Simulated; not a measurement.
# LuPd₃: electron–phonon coupling and the meshes behind it

LuPd₃ (space group Pm3̄m, No. 221), with a = 4.018 Å. Computed with PBEsol. λ is the coupling constant of electrons and phonons, and the mesh of the coupling is the one on which the scattering of electrons was summed.

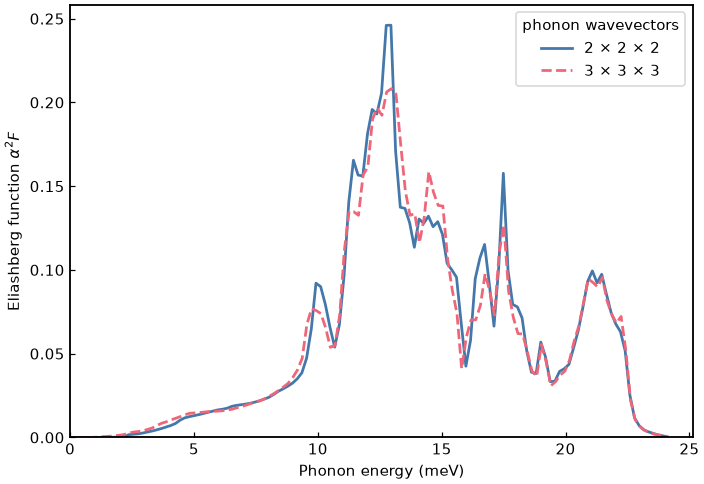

```
phonon wavevectors      k-points  mesh of the coupling      λ  resistivity at 300 K (μΩ cm)
         2 × 2 × 2     8 × 8 × 8          12 × 12 × 12  0.217                          10.6
         3 × 3 × 3  12 × 12 × 12          20 × 20 × 20  0.217                          10.9
```

From the coarser to the finer set of meshes λ stays at 0.217, a change of 0.0 %. The meshes of electrons and phonons grow together, so the change belongs to both. Halving the mesh of the coupling within the last run changes λ by 3 %, so it is settled no better than that. How far the last value still is from that of endlessly fine meshes can't be read off these runs.

Wall times of the underlying runs (DFPT phonons and electron-phonon coupling, PBEsol, LuPd3, 4 atoms, cutoff 420 eV), all on 1 × NVIDIA GB200 (shared by up to 2 runs) with 16 threads of Arm Neoverse V2, shared host:

| k-mesh | q-mesh | dense mesh | wall time |
| --- | --- | --- | --- |
| 8×8×8 | 2×2×2 | 12×12×12 | 28 s |
| 12×12×12 | 3×3×3 | 20×20×20 | 64 s |
